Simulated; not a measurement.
# Electron bands of MoTe₂

Two layers of MoTe₂; a = 3.518 Å in the plane. The plot shows bands taken from a PBE calculation with spin–orbit coupling by the program (a plane-wave cutoff of 420 eV and 18 × 18 × 1 k-points). Dots are the computed points. Zero is the top of the valence band.

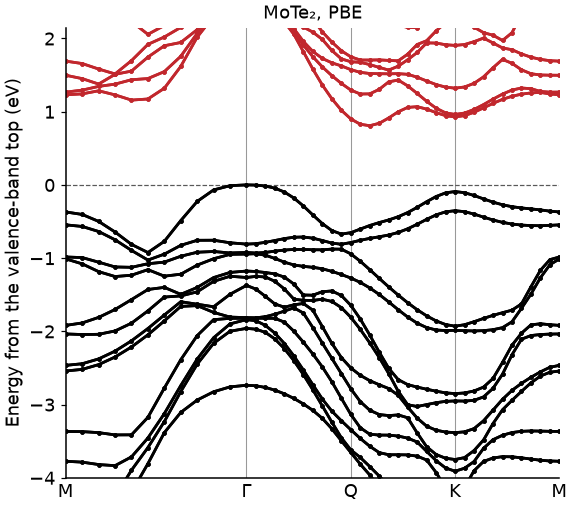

On the lines shown, the highest filled state is at Γ, the lowest empty one between Q and K (about 18 % of the way from Q). That makes an indirect gap of 0.81 eV. Vertical transitions start at 1.02 eV, at K. Gaps from PBE tend to fall short of measured ones, often by a third or more.

The run (SCF and bands, PBE+D3(BJ), spin-orbit, Te2Mo, 6 atoms, k-mesh 18×18×1, cutoff 420 eV) took 3.3 min on 4 threads of Arm Neoverse V2, shared host.
